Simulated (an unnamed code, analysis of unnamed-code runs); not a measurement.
# The vacancy V_O in YPO4 (I4_1/amd) at charge 0, part 2 of 2

How does the lattice of YPO4 (I4_1/amd) respond to V_O at charge 0, and which states lie at the filling edge? The model is a cell of 24 host atoms with 1 O taken out.

unnamed code; plane-wave PAW DFT, LDA; relaxation and single points of a defect supercell.

So far: The structure; Geometry, LDA.

## (3) Single point on the relaxed structure

Level of this step: plane-wave PAW DFT, LDA; single point of a neutral defect supercell on the structure relaxed with LDA (unnamed code).

Defect states can disperse in a cell of this size, so the energy is taken again at a 2×2×2 shifted mesh, on the relaxed structure. This run also reports how far each state near the gap is spread.

The sampling is now a 2×2×2 shifted mesh.

q0.point/input.yaml reads:

```yaml
crystal:
  checkpoint: "../q0.relax_smeared.run"
  host: checkpoint
basis:
  ecutwfc: 420
  xc_grid: 2
hamiltonian:
  xc: lda
kpoints:
  mp_grid: { grid: [2, 2, 2], shift: [0.5, 0.5, 0.5] }
scf:
  occupations: { method: fermi_dirac, width: 0.01 }
  max_iter: 80
output:
  forces: true
  eigenvalues: true
  charged_corrections:
    epsilon: [3.21, 3.21, 3.63]
    static_epsilon: [8.66, 8.66, 9.87]
    defect_position: [0.176228, 0.5, 0.58892]
  eigenstates: { localisation: true }
  populations: true
  band_densities: [{ bands: [v1, v1] }, { bands: [c1, c1] }]
  write_density: true
  write_potential: true
  volumetric_format: npy
  elf: true
checkpoint:
  write: "../q0.point.run"
  compress: false
  write_wavefunctions: false
  write_every: 100000
```

Launch:

```sh
dft run input.yaml --threads 4 --pin off --max-ram 7536MiB --backend cpu --events-out ev --progress --plain --runs-dir out
```

Numbers of over 12 decimals in the logs are rounded to 6 here.

The log of the run:

```text
[...]
crystal.checkpoint: the structure is that of <dir>, a `relax` run, at its step 8: its result, under lda at a charge of 0 e; 23 atoms read, 0 with a starting moment; no density is read with it (checkpoint.read); crystal.structure_sha256 for this input is
[...]
Crystal: 23 atoms, lattice volume = 276.625 Å³
Basis set: ecut = 420 eV, 5375 PW (Γ), exchange–correlation on 96×96×80 points (8 copies of the dense FFT grid, shifted against one another)
Bands: 100, of which v1, the nominal top of the filled ones, is band 77 counted from 1 (76 counted from 0)
Symmetry: 1 space group operations
[...]
k-points: 4 of 8 (time reversal used)
[...]
SCF iter   1: F=—  HF=-26247.894058 eV  |F-HF|=—  |Δ(HF+E_count)|=         —  Δρ=1.55e-2  dr2=5.91e-1  ethr=1.77e-3  ⟨swp⟩=7.0  Hψ=1955  notcnv=0  defer=21
[...]
SCF iter   9: F=-26247.731755 eV  HF=-26247.731755 eV  |F-HF|=2.18e-11  |Δ(HF+E_count)|=   2.02e-9  Δρ=1.73e-6  dr2=8.13e-9  ethr=6.49e-11  ⟨swp⟩=22.0  Hψ=3469  notcnv=0
SCF 1 converged in 9 iterations: F = -26247.731755 eV  dr2 = 8.13e-9
[...]
SCF converged after 9 iterations
Free energy (F): -26247.731755 eV
[...]
Internal energy: -26247.731755 eV  (E = F + TS)
E sigma→0 (E₀):  -26247.731755 eV
Fermi energy:    10.093034 eV
[...]
--- Forces (eV/Å), atoms counted from 1 ---
  atom   1  Y      0.12156777    -0.00003131    -0.17521301
  atom   2  Y      0.01601279    -0.00190821    -0.82513271
  atom   3  Y     -0.22977689     0.00098003    -0.26714658
  [... 1 atom left out ...]
  atom   5  P      0.13529290     0.00054315    -0.47156003
  [... 3 atoms left out ...]
  atom   9  O      0.02554178    -0.00772928    -0.47189030
  [... 3 atoms left out ...]
  atom  13  O      0.04979035     0.00127130     0.14078323
  atom  14  O      0.02593904     0.00570487    -0.47166805
  atom  15  O     -0.00779637    -0.10538640    -0.40919581
  atom  16  O      0.13118750     0.00008014     0.57631742
  [... 1 atom left out ...]
  atom  18  O     -0.17352437     0.23656968     0.55448534
  [... 1 atom left out ...]
  atom  20  O     -0.17275672    -0.23520425     0.55339612
  [... 3 atoms left out ...]
  max |Σ_I F_I| component: 2.35e-5 eV/Å
--- Band table (eV) ---
[...]
[... further k-points left out ...]
--- Löwdin populations: 23 sites ---
  site symbol       q [e]
     0      Y      9.8770
     1      Y      9.8931
     2      Y      9.9468
  [... 1 atom left out ...]
     4      P      3.5850
  [... 3 atoms left out ...]
     8      O      6.7133
  [... 3 atoms left out ...]
    12      O      6.6799
    13      O      6.7133
    14      O      6.7046
    15      O      6.7117
  [... 1 atom left out ...]
    17      O      6.7056
  [... 1 atom left out ...]
    19      O      6.7055
  [... 3 atoms left out ...]
  spilling = 0.010925 (of n_electrons = 154.000000)
--- Band densities, each state counted as filled ---
  window                                       electrons  max residual (eV)  cut levels
  bands: [v1, v1]                               2.000000             2.9e-9           0
  bands: [c1, c1]                               2.000000             1.3e-4           0
```

Run time: 2.7 s. Hardware: 4 threads of Intel Xeon 6975P-C (Granite Rapids), shared host; peak memory 0.84 GiB; 9.9 s of CPU time.

In the SCF lines HF is the Harris–Foulkes energy and dr2 the Hartree energy of the density residual, in eV; the loop may stop once dr2 is under the threshold and the program's other checks hold. Hψ counts applications of the Hamiltonian.

Under LDA at a 2×2×2 shifted mesh the largest force component on this structure is 0.83 eV/Å, so it isn't at rest in these settings.

From eigenstates.tsv, first k-point; energies on the run's zero. The participation number counts the atoms that a state is spread over, of 23; bands count from 0.

| spin | band | energy (eV) | occupation | participation | largest share on | share |
| --- | --- | --- | --- | --- | --- | --- |
| both | 71 | 5.995 | 2.00 | 11.4 | O19 | 0.13 |
| both | 72 | 6.096 | 2.00 | 10.9 | O20 | 0.18 |
| both | 73 | 6.146 | 2.00 | 10.1 | O22 | 0.15 |
| both | 74 | 6.297 | 2.00 | 9.8 | O22 | 0.19 |
| both | 75 | 6.490 | 2.00 | 7.5 | O13 | 0.21 |
| both | 76 | 7.831 | 2.00 | 4.4 | P5 | 0.42 |
| both | 77 | 12.318 | 0.00 | 7.7 | Y2 | 0.31 |
| both | 78 | 12.510 | 0.00 | 10.7 | Y3 | 0.19 |
| both | 79 | 12.861 | 0.00 | 7.3 | Y2 | 0.28 |
| both | 80 | 12.921 | 0.00 | 9.1 | Y3 | 0.24 |
| both | 81 | 13.054 | 0.00 | 8.7 | Y4 | 0.22 |

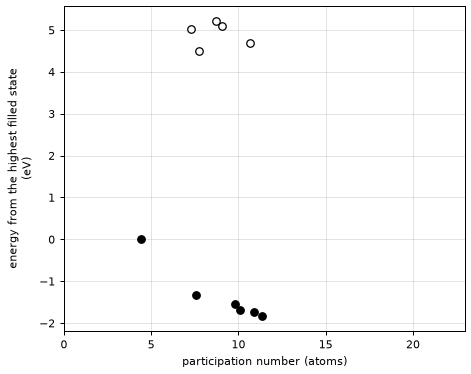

States next to the filling edge at the first k-point: energy against spread. Filled marks are occupied, open marks empty.

Under LDA at the first k-point of a 2×2×2 shifted mesh, the highest filled state is spread over 4 of 23 atoms, and the lowest empty one, 4.49 eV above it, is spread over 8 of 23 atoms.

Löwdin populations of the atoms near the centre, and their excess over far atoms of the same element, which can also hold differences between inequivalent host sites (the log counts sites from 0):

| atom | distance from the centre (Å) | electrons | excess |
| --- | --- | --- | --- |
| P5 | 1.34 | 3.585 | 0.743 |
| Y2 | 2.31 | 9.893 | 0.023 |
| O13 | 2.38 | 6.680 | -0.032 |
| Y3 | 2.42 | 9.947 | 0.076 |
| O18 | 2.49 | 6.706 | -0.007 |
| O20 | 2.49 | 6.706 | -0.007 |
| O16 | 2.67 | 6.712 | -0.001 |
| O9 | 2.89 | 6.713 | 0.001 |

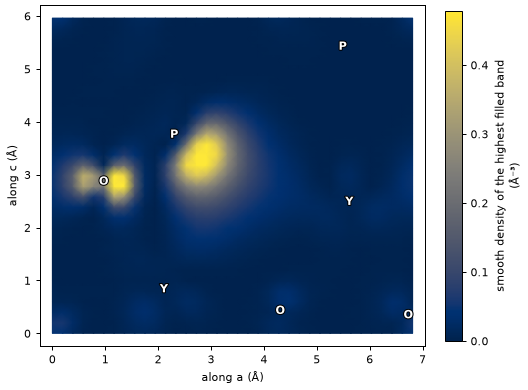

Smooth density of the highest filled band in the ac plane at fractional y = 0.500, through the centre, with atoms of Y and P and O within 0.45 Å of it.

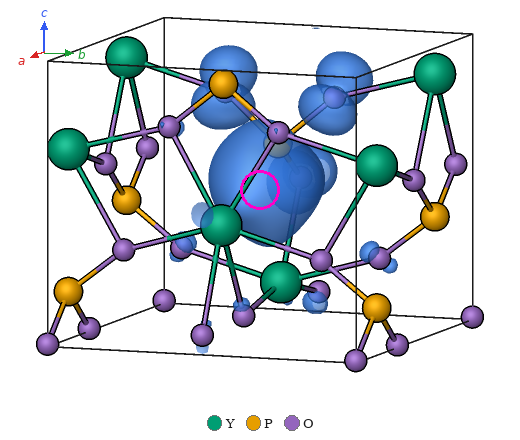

Surface of smooth density of the highest filled band = 0.033 Å⁻³, which holds about 70 % of the integral of its size. A ring marks the centre wherever it is empty. Bonds to atoms that aren't drawn are left out.

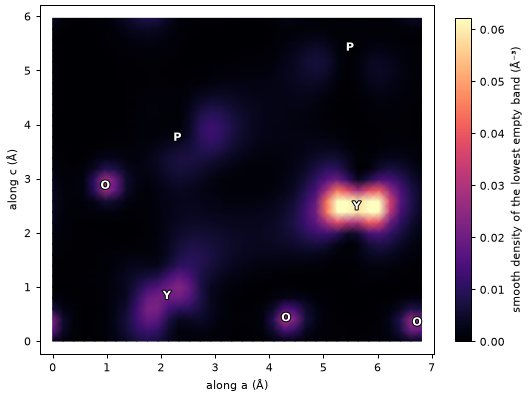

Smooth density of the lowest empty band in the ac plane at fractional y = 0.500, through the centre, with atoms of Y and P and O within 0.45 Å of it.

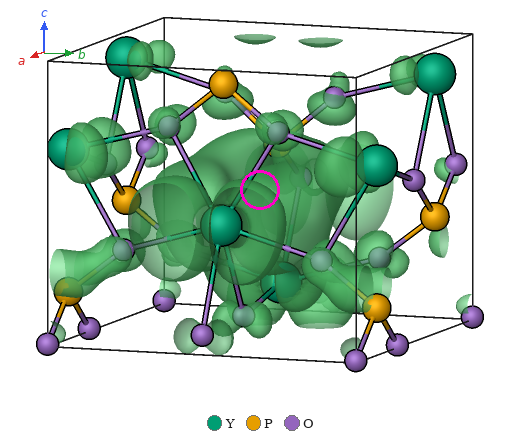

Surface of smooth density of the lowest empty band = 0.011 Å⁻³, which holds about 70 % of the integral of its size. A ring marks the centre wherever it is empty. Bonds to atoms that aren't drawn are left out.

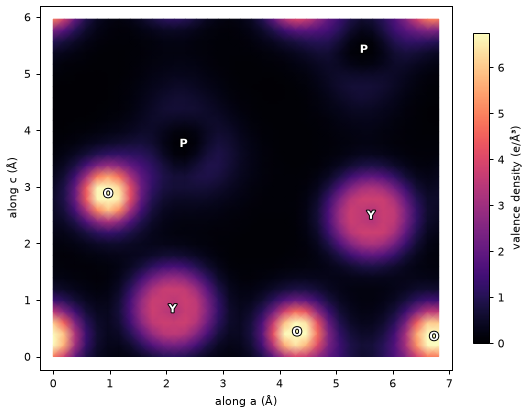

Valence density in the ac plane at fractional y = 0.500, through the centre, with atoms of Y and P and O within 0.45 Å of it. It is the smooth field of the valence electrons, not physical close to the nuclei.

From the caveats of place-levels on the LDA run of this state at a 2×2×2 shifted mesh, each cut to its opening words:

- charge 0: its displacements don't fall off away from the defect: farther atoms stand 0.018 Å off the host's places

## (4) Results

```
charge                                                                 : 0
total moment                                                           : none, the run has no spin polarisation
energy gained in the first finished relaxation of this state as set up : 0.94 eV, from the randomly displaced start
largest displacement from the ideal sites                              : 0.20 Å
atoms nearest to the centre                                            : P 1.34, Y 2.31, O 2.38, Y 2.42, O 2.49, O 2.49 Å
highest filled state at the first k-point                              : spread over 4 of 23 atoms
lowest empty state at the first k-point                                : 4.49 eV above it, spread over 8 of 23 atoms
```

What this shows: At charge 0 the cell relaxes by 0.94 eV from its start (a figure that depends in part on that start) in its first finished relaxation; after the last one (LDA) atoms stand up to 0.20 Å from the ideal sites; at the first k-point the highest filled state is spread over 4 of 23 atoms and the lowest empty one lies 4.49 eV above it. place-levels (LDA) holds charge 0 at 0 μB, and puts (+1/0) at 0.90 eV above the valence top, with a gap of 5.89 eV. The energy fell by 0.943 eV from the randomly displaced start; against the sites as typed, P5 ends farthest off, by 0.20 Å, once the mean shift is taken out. What this leaves open: the images are only 6.0 Å apart; LDA makes the gap too small and tends to spread out bound carriers; force components of up to 0.83 eV/Å remain in a run at the final settings.

[Logs are printed without paths, hosts, clocks, repeated set-up lines and the standing remarks that a program may print on its own settings, such as how far it seeks lower states.]

[Hosts, paths, dates, database ids (printed as entryN), source tags and the programs' standing remarks are cut or masked in the printed files.]

[A defect's name tells the site on which it was built; relaxed atoms can leave that site.]

[For some hosts the program warned that the k-mesh of the response run may be too coarse for force constants and the static dielectric constant; such warnings are not shown here.]
